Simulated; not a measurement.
Geometry relaxation, with input and output: Hf12H2CO2 (part 1 of 4)

Hf12H2CO2 (slab, 17 atoms in the cell), computed with DFT PBE+D3(BJ), scalar-relativistic, plane waves, PAW, no spin polarisation.

The structure derives from an entry of the Crystallography Open Database. The input holds or restrains some coordinates. Forces given for the steps count only the free coordinates. It belongs to a series of runs on one base structure; here: 1 HCOOH a cell, flat, over a top Hf site.

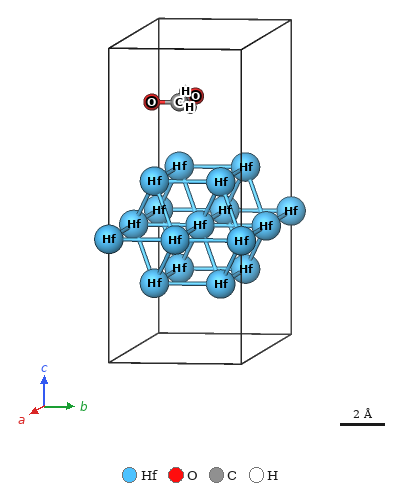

**Figure 1.** The structure as given in the input (ball-and-stick view of the cell of the calculation, with the vacuum cut short, seen slightly off an axis). An atom can appear more than once, as a periodic image.

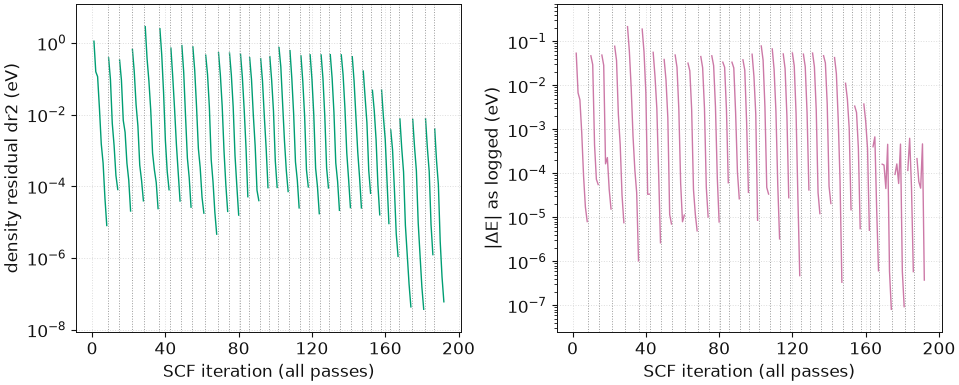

**Figure 2.** Convergence of the self-consistent field: density residual dr2 and size of the energy change against the SCF iteration. The dotted lines part the SCF passes of the relaxation: geometry steps, rejected trials and re-solves on a re-selected basis. The 32 passes take 5 to 8 iterations each, 192 in all.

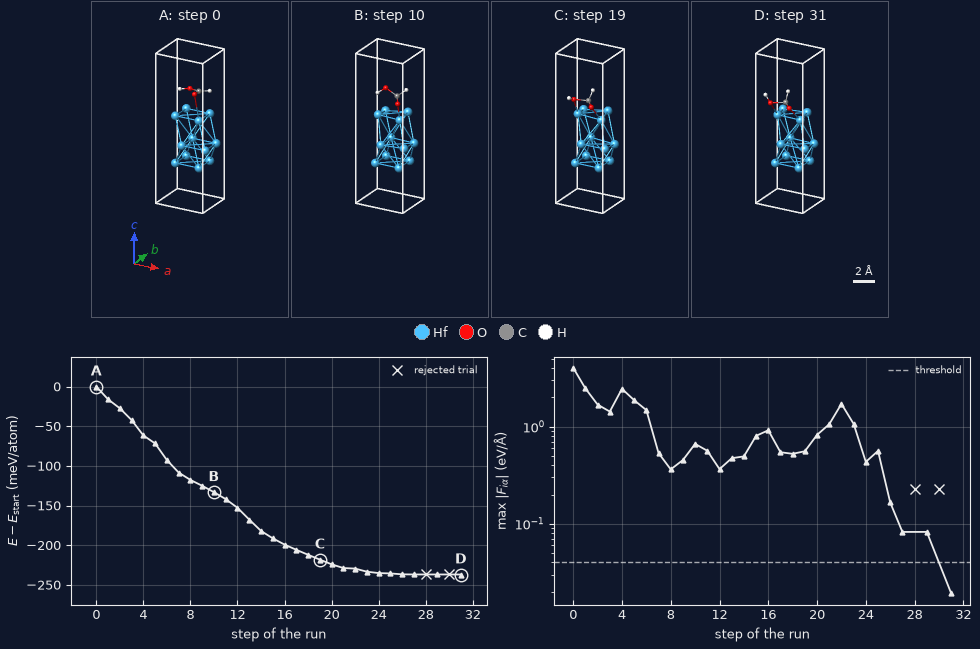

**Figure 3.** Frames of the restrained relaxation (ball-and-stick view of the cell of the calculation, with the vacuum cut short (origin shifted), seen slightly off an axis) above the curves, on which the letters mark them (the first geometry is step 0 here and step 1 in the log).

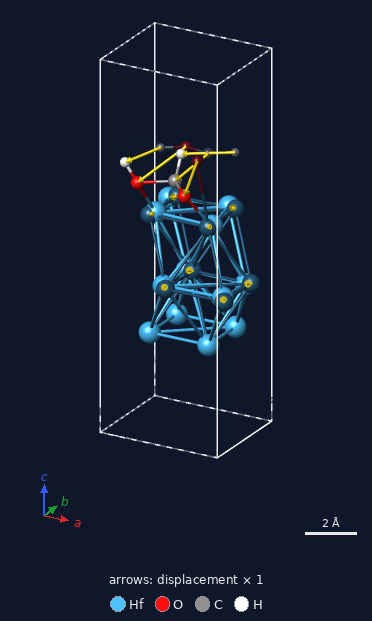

**Figure 4.** Start (faint) and end (solid) with the displacements as yellow arrows, at true length (ball-and-stick view of the cell of the calculation, with the vacuum cut short (origin shifted), seen slightly off an axis). The energy falls by 237 meV per atom in 31 geometry steps. Largest force component: 4 eV/Å at the start, 0.019 eV/Å at the end. The line search rejected the trial steps at points 28, 30 (counted from 0) and went back. O13 moves most: 2.41 Å. By element the largest moves are O 2.41 Å, H 2.17 Å, C 1.78 Å, Hf 0.66 Å. The cell doesn't change. Among the contacts that change: Hf9–O13 4.386 → 2.310 Å, Hf11–O15 3.504 → 2.144 Å, Hf10–O13 3.459 → 2.411 Å, Hf12–O15 3.272 → 2.262 Å. New bonds form: Hf10–O13 (3.46 → 2.41 Å), Hf11–O15 (3.50 → 2.14 Å), Hf12–O15 (3.27 → 2.26 Å), Hf9–O13 (4.39 → 2.31 Å). Among the angles that change: O13–C14–H17 119.8° → 105.0°, O13–C14–O15 120.3° → 111.3°, O15–C14–H17 119.9° → 111.6°. (Atoms are counted from 1 in the order of the input.)

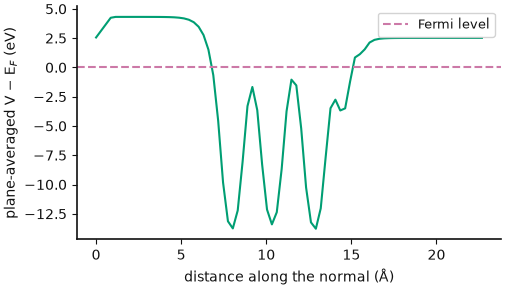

**Figure 5.** Plane average of the electrostatic potential energy of an electron across the cell, from the Fermi level. The vacuum level lies 2.52 eV above the Fermi level on the upper side and 4.31 eV on the lower.

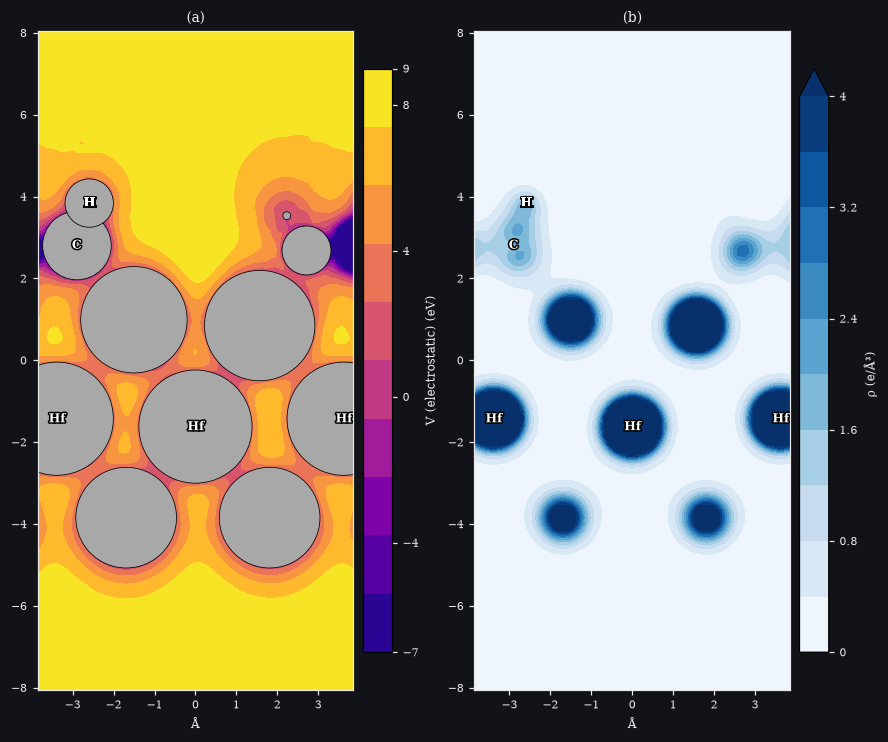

**Figure 6.** (a) electrostatic potential (local pseudopotential plus Hartree) felt by an electron; (b) valence charge density (pseudo) on the (11̄0) plane of the calculation cell, a cut from vacuum to vacuum. Grey discs, where drawn, cover atomic cores. The section cuts through Hf, C and H sites. C–H (1.10 Å): ρ is about 2 e/Å³ halfway. The density dies away to nearly zero in the vacuum. Core electrons are frozen (PAW), so the fields are smoothed inside the atomic spheres.

The input and output of the run follow.

### The input
```yaml
crystal:
  lattice:
    - [6.0703438126, 0.0, 0.0]
    - [-2.0234479375, 5.723175032, 0.0]
    - [0.0, 0.0, 22.956414968]
  atoms:
    - { symbol: Hf, position: [0.25, 0.25, 0.3484864693] }
    - { symbol: Hf, position: [0.25, 0.75, 0.3484864693] }
    - { symbol: Hf, position: [0.75, 0.25, 0.3484864693] }
    - { symbol: Hf, position: [0.75, 0.75, 0.3484864693] }
    - { symbol: Hf, position: [0.5, 0.5, 0.4533734006] }
    - { symbol: Hf, position: [0.5, 0.0, 0.4533734006] }
    - { symbol: Hf, position: [0.0, 0.5, 0.4533734006] }
    - { symbol: Hf, position: [0.0, 0.0, 0.4533734006] }
    - { symbol: Hf, position: [0.75, 0.75, 0.5582538478] }
    - { symbol: Hf, position: [0.75, 0.25, 0.5582538478] }
    - { symbol: Hf, position: [0.25, 0.75, 0.5582538478] }
    - { symbol: Hf, position: [0.25, 0.25, 0.5582538478] }
    - { symbol: O, position: [0.0392928137, 0.2937306916, 0.68980749] }
    - { symbol: C, position: [0.25, 0.25, 0.68980749] }
    - { symbol: O, position: [0.2518630355, 0.043237839, 0.68980749] }
    - { symbol: H, position: [-0.1150271443, 0.1605551529, 0.68980749] }
    - { symbol: H, position: [0.4130652044, 0.3943398802, 0.68980749] }
basis:
  ecutwfc: 420
kpoints:
  mp_grid: { grid: [3, 3, 1] }
hamiltonian:
  xc: pbe
  dispersion: d3bj
scf:
  occupations: { method: gaussian, width: 0.1 }
output:
  forces: true
  eigenvalues: true
  write_density: true
  write_potential: true
  elf: true
  volumetric_format: npy
relax:
  adjacent_minimum: "off"
  f_tol: 0.04
  max_steps: 100
  constraints: [{ sites: [0, 1, 2, 3] }]
efield:
  axis: 3
  dipole_correction: true
  ramp_width: 0.04
```

Command:
```bash
dft run input.yaml --threads 4 --pin off --max-ram 12288MiB --backend cpu --events-out ev --progress --plain --runs-dir out
```

### Log
```
Engine: dft, x86_64-unknown-linux-gnu
Pseudopotentials: kind: paw
Pseudopotential: Hf, paw, valence charge 26, recommended cutoff 420 eV (normal), Hf.paw
Pseudopotential: O, paw, valence charge 6, recommended cutoff 420 eV (normal), O.paw
Pseudopotential: C, paw, valence charge 4, recommended cutoff 420 eV (normal), C.paw
Pseudopotential: H, paw, valence charge 1, recommended cutoff 420 eV (normal), H.paw
Functional definition: PBE
  parameter kappa = 0.804
  parameter beta = 0.06672455060314922
  exchange = pbe_x(kappa = kappa, mu = beta*pi^2/3)
  correlation = pbe_c(beta = beta)
Crystal: 17 atoms, lattice volume = 797.544 Å³
Basis set: ecut = 420 eV, 15559 PW (Γ), exchange–correlation on 90×90×320 points (8 copies of the dense FFT grid, shifted against one another)
Bands: 198, of which v1, the nominal top of the filled ones, is band 165 counted from 1 (164 counted from 0)
Symmetry: 1 space group operations
Space group: P1 (ITA 1), of the structure as read, at distance tolerance 9.3e-5 Å
k-points: 5 of 9 (time reversal used)
Non-local potential: Hf, projectors of the file, l = 0: 3, l = 1: 2, l = 2: 2, l = 3: 3
Non-local potential: O, projectors of the file, l = 0: 2, l = 1: 2, l = 2: 1
Non-local potential: C, projectors of the file, l = 0: 2, l = 1: 2, l = 2: 1
Non-local potential: H, projectors of the file, l = 0: 2, l = 1: 1
PAW form: soft (Blöchl's): semilocal exchange-correlation on the pseudo side does not see the compensation charge
PAW one-centre angular grid: Hf, 590 points (default); XC on 64 Gauss nodes
PAW one-centre angular grid: O, 110 points (default); XC on 64 Gauss nodes
PAW one-centre angular grid: C, 110 points (default); XC on 64 Gauss nodes
PAW one-centre angular grid: H, 110 points (default); XC on 64 Gauss nodes
Initial density: superposition of atomic densities (neutral atoms: chi_scale 0, normalization atom), corrected by the library's trained network
Initial wavefunctions: pseudopotential atomic-orbital guess
Functional: x = pbe(κ = 0.804, μ = 0.2195149727645171), c = pbe(β = 0.06672455060314922)
SCF iter   1: F=—  HF=-190067.161796 eV  |F-HF|=—  |Δ(HF+E_count)|=         —  Δρ=4.09e-3  dr2=1.11e0  ethr=1.77e-3  p=0.019 e·Å  D=4.33e-3 V/Å  ΔV_dip=-0.10 eV  dr2_dipole=2.41e-2  V_vac-E_F(+/−)=4.23/4.33 eV  ⟨swp⟩=6.0  Hψ=3569  notcnv=0  defer=27
efield: sawtooth ramp at fractional position 0.9991 (placed from the atoms, in the widest stretch of the axis that holds none; the zero of the levels goes with the place), width 0.0400; the density the first Hamiltonian is built on has a dipole p = 0.019 e·Å; the dipole correction subtracts the counter field D = 4.33e-3 V/Å, which shifts the + side's vacuum level by -0.10 eV against the − side's; the planar-averaged density in the ramp window peaks in size at 1.4e-4 e/Å³
preconditioner: auto → LDOS  [metal: Δε(μ)=0.010 eV  Ē_g=16.625 eV  σ=0.100 eV  W_gap=0.06  n_scr=184 (ndim 8)  ℏωp=23.0 eV  f_vac=0.569  D(μ)=37.59/eV (n_scr^D=338)  β→1.0]
SCF iter   2: F=—  HF=-190067.107825 eV  |F-HF|=—  |Δ(HF+E_count)|=   5.40e-2  Δρ=2.28e-3  dr2=1.56e-1  ethr=3.35e-4  p=0.092 e·Å  D=2.08e-2 V/Å  ΔV_dip=-0.48 eV  dr2_dipole=2.69e-4  V_vac-E_F(+/−)=3.91/4.38 eV  ⟨swp⟩=2.0  Hψ=1259  notcnv=0  defer=102
SCF iter   3: F=—  HF=-190067.101043 eV  |F-HF|=—  |Δ(HF+E_count)|=   6.78e-3  Δρ=1.24e-3  dr2=1.14e-1  ethr=4.73e-5  p=0.109 e·Å  D=2.47e-2 V/Å  ΔV_dip=-0.57 eV  dr2_dipole=1.31e-2  V_vac-E_F(+/−)=3.86/4.42 eV  ⟨swp⟩=2.0  Hψ=1677  notcnv=0  defer=102
SCF iter   4: F=—  HF=-190067.096318 eV  |F-HF|=—  |Δ(HF+E_count)|=   4.73e-3  Δρ=4.98e-4  dr2=1.48e-2  ethr=3.46e-5  p=0.120 e·Å  D=2.72e-2 V/Å  ΔV_dip=-0.62 eV  dr2_dipole=1.20e-3  V_vac-E_F(+/−)=3.79/4.41 eV  ⟨swp⟩=2.0  Hψ=974  notcnv=0  defer=102
SCF iter   5: F=—  HF=-190067.095470 eV  |F-HF|=—  |Δ(HF+E_count)|=   8.48e-4  Δρ=2.27e-4  dr2=1.50e-3  ethr=4.49e-6  p=0.129 e·Å  D=2.93e-2 V/Å  ΔV_dip=-0.67 eV  dr2_dipole=1.54e-4  V_vac-E_F(+/−)=3.74/4.42 eV  ⟨swp⟩=2.0  Hψ=1368  notcnv=0  defer=82
SCF iter   6: F=—  HF=-190067.095382 eV  |F-HF|=—  |Δ(HF+E_count)|=   8.82e-5  Δρ=9.35e-5  dr2=4.40e-4  ethr=4.55e-7  p=0.129 e·Å  D=2.93e-2 V/Å  ΔV_dip=-0.67 eV  dr2_dipole=1.17e-4  V_vac-E_F(+/−)=3.74/4.41 eV  ⟨swp⟩=2.0  Hψ=1526  notcnv=0  defer=81
SCF iter   7: F=—  HF=-190067.095399 eV  |F-HF|=—  |Δ(HF+E_count)|=   1.72e-5  Δρ=4.30e-5  dr2=4.65e-5  ethr=1.33e-7  p=0.129 e·Å  D=2.93e-2 V/Å  ΔV_dip=-0.67 eV  dr2_dipole=2.00e-7  V_vac-E_F(+/−)=3.74/4.41 eV  ⟨swp⟩=2.0  Hψ=1263  notcnv=0  defer=81
SCF iter   8: F=-190067.095403 eV  HF=-190067.095407 eV  |F-HF|=4.22e-6  |Δ(HF+E_count)|=   8.06e-6  Δρ=1.93e-5  dr2=7.99e-6  ethr=1.21e-8  p=0.129 e·Å  D=2.93e-2 V/Å  ΔV_dip=-0.67 eV  dr2_dipole=9.72e-8  V_vac-E_F(+/−)=3.74/4.41 eV  ⟨swp⟩=23.2  Hψ=12452  notcnv=0
SCF 1 converged in 8 iterations: F = -190067.095403 eV  dr2 = 7.99e-6
  greatest PAW one-centre occupation: 0.998 electrons in one spin orbital (limit 2), on the Hf atom at site 4 (counted from 0), in its partial waves of l = 0
relax step   1: F+E_penalty+E_count = -190067.09540286 eV  Δ(F+E_penalty+E_count) = +0.000e0 eV  max|allowed force component| = 4.044e0 eV/Å  Δτ_max = 0.0000 Å  (8 SCF iters, dr2 threshold 4.00e-5 eV, accepted)
Initial density: handed on by an earlier stage of this run
Initial wavefunctions: those handed on with the density
iter 1 solved again at ethr=1.15e-4 eV; its pass at ethr=3.10e-3 eV (dr2=3.80e-1 eV) is discarded
SCF iter   1: F=—  HF=-190067.446454 eV  |F-HF|=—  |Δ(HF+E_count)|=         —  Δρ=9.48e-3  dr2=3.79e-1  ethr=1.15e-4  p=0.129 e·Å  D=2.93e-2 V/Å  ΔV_dip=-0.67 eV  dr2_dipole=3.18e-2  V_vac-E_F(+/−)=3.74/4.41 eV  ⟨swp⟩=1.0  Hψ=3855  notcnv=0  defer=102
efield: sawtooth ramp at fractional position 0.9991 (handed on by an earlier solve), width 0.0400; the density the first Hamiltonian is built on has a dipole p = 0.129 e·Å; the dipole correction subtracts the counter field D = 2.93e-2 V/Å, which shifts the + side's vacuum level by -0.67 eV against the − side's; the planar-averaged density in the ramp window peaks in size at 2.7e-6 e/Å³
preconditioner: auto → LDOS  [metal: Δε(μ)=0.016 eV  Ē_g=16.611 eV  σ=0.100 eV  W_gap=0.09  n_scr=184 (ndim 8)  ℏωp=23.0 eV  f_vac=0.568  D(μ)=35.25/eV (n_scr^D=306)  β→1.0]
SCF iter   2: F=—  HF=-190067.399379 eV  |F-HF|=—  |Δ(HF+E_count)|=   4.71e-2  Δρ=4.16e-3  dr2=9.61e-2  ethr=1.15e-4  p=0.167 e·Å  D=3.79e-2 V/Å  ΔV_dip=-0.87 eV  dr2_dipole=2.56e-3  V_vac-E_F(+/−)=3.55/4.42 eV  ⟨swp⟩=3.0  Hψ=1609  notcnv=0  defer=102
SCF iter   3: F=—  HF=-190067.369829 eV  |F-HF|=—  |Δ(HF+E_count)|=   2.96e-2  Δρ=7.76e-4  dr2=5.71e-3  ethr=2.91e-5  p=0.153 e·Å  D=3.48e-2 V/Å  ΔV_dip=-0.80 eV  dr2_dipole=2.88e-6  V_vac-E_F(+/−)=3.62/4.42 eV  ⟨swp⟩=3.0  Hψ=1762  notcnv=0  defer=104
SCF iter   4: F=—  HF=-190067.369385 eV  |F-HF|=—  |Δ(HF+E_count)|=   4.43e-4  Δρ=2.56e-4  dr2=1.36e-3  ethr=1.73e-6  p=0.156 e·Å  D=3.54e-2 V/Å  ΔV_dip=-0.81 eV  dr2_dipole=3.29e-5  V_vac-E_F(+/−)=3.60/4.42 eV  ⟨swp⟩=2.0  Hψ=1770  notcnv=0  defer=104
SCF iter   5: F=—  HF=-190067.369312 eV  |F-HF|=—  |Δ(HF+E_count)|=   7.34e-5  Δρ=1.12e-4  dr2=1.99e-4  ethr=4.13e-7  p=0.157 e·Å  D=3.55e-2 V/Å  ΔV_dip=-0.82 eV  dr2_dipole=5.06e-6  V_vac-E_F(+/−)=3.60/4.42 eV  ⟨swp⟩=2.0  Hψ=1717  notcnv=0  defer=104
SCF iter   6: F=-190067.369298 eV  HF=-190067.369368 eV  |F-HF|=6.93e-5  |Δ(HF+E_count)|=   5.58e-5  Δρ=6.12e-5  dr2=8.07e-5  ethr=3.03e-8  p=0.157 e·Å  D=3.55e-2 V/Å  ΔV_dip=-0.82 eV  dr2_dipole=4.25e-6  V_vac-E_F(+/−)=3.60/4.42 eV  ⟨swp⟩=20.6  Hψ=12394  notcnv=0
SCF 2 converged in 6 iterations: F = -190067.369298 eV  dr2 = 8.07e-5
[... from here on the iterations of each SCF are left out, up to the last one ...]
relax step   2: F+E_penalty+E_count = -190067.36929840 eV  Δ(F+E_penalty+E_count) = -2.739e-1 eV  max|allowed force component| = 2.476e0 eV/Å  Δτ_max = 0.1960 Å  (6 SCF iters, dr2 threshold 1.00e-4 eV, accepted)
[... from here on the SCF iterations and repeated set-up lines of each step are left out, up to the last step ...]
SCF 3 converged in 7 iterations: F = -190067.560737 eV  dr2 = 2.03e-5
relax step   3: F+E_penalty+E_count = -190067.56073732 eV  Δ(F+E_penalty+E_count) = -1.914e-1 eV  max|allowed force component| = 1.690e0 eV/Å  Δτ_max = 0.1952 Å  (7 SCF iters, dr2 threshold 1.00e-4 eV, accepted)
SCF 4 converged in 7 iterations: F = -190067.813146 eV  dr2 = 3.90e-5
relax step   4: F+E_penalty+E_count = -190067.81314629 eV  Δ(F+E_penalty+E_count) = -2.524e-1 eV  max|allowed force component| = 1.432e0 eV/Å  Δτ_max = 0.1954 Å  (7 SCF iters, dr2 threshold 1.00e-4 eV, accepted)
SCF 5 converged in 8 iterations: F = -190068.142367 eV  dr2 = 2.37e-5
relax step   5: F+E_penalty+E_count = -190068.14236658 eV  Δ(F+E_penalty+E_count) = -3.292e-1 eV  max|allowed force component| = 2.455e0 eV/Å  Δτ_max = 0.1957 Å  (8 SCF iters, dr2 threshold 1.00e-4 eV, accepted)
SCF 6 converged in 6 iterations: F = -190068.315384 eV  dr2 = 7.96e-5
relax step   6: F+E_penalty+E_count = -190068.31538426 eV  Δ(F+E_penalty+E_count) = -1.730e-1 eV  max|allowed force component| = 1.874e0 eV/Å  Δτ_max = 0.1951 Å  (6 SCF iters, dr2 threshold 1.00e-4 eV, accepted)
SCF 7 converged in 6 iterations: F = -190068.670817 eV  dr2 = 3.86e-5
relax step   7: F+E_penalty+E_count = -190068.67081744 eV  Δ(F+E_penalty+E_count) = -3.554e-1 eV  max|allowed force component| = 1.481e0 eV/Å  Δτ_max = 0.1915 Å  (6 SCF iters, dr2 threshold 1.00e-4 eV, accepted)
SCF 8 converged in 6 iterations: F = -190068.938158 eV  dr2 = 2.60e-5
relax step   8: F+E_penalty+E_count = -190068.93815839 eV  Δ(F+E_penalty+E_count) = -2.673e-1 eV  max|allowed force component| = 5.349e-1 eV/Å  Δτ_max = 0.1961 Å  (6 SCF iters, dr2 threshold 1.00e-4 eV, accepted)
SCF 9 converged in 7 iterations: F = -190069.096381 eV  dr2 = 1.77e-5
relax step   9: F+E_penalty+E_count = -190069.09638148 eV  Δ(F+E_penalty+E_count) = -1.582e-1 eV  max|allowed force component| = 3.634e-1 eV/Å  Δτ_max = 0.1948 Å  (7 SCF iters, dr2 threshold 3.73e-5 eV, accepted)
SCF 10 converged in 7 iterations: F = -190069.221736 eV  dr2 = 4.59e-6
```

Run time: the PBE+D3(BJ) relaxation behind this (17 atoms in its input) took 8.1 min of wall time on 4 threads of Intel Xeon 6975P-C (Granite Rapids), with a peak memory of 3.3 GiB. The host was shared, so the time is rough. The program was a development build.
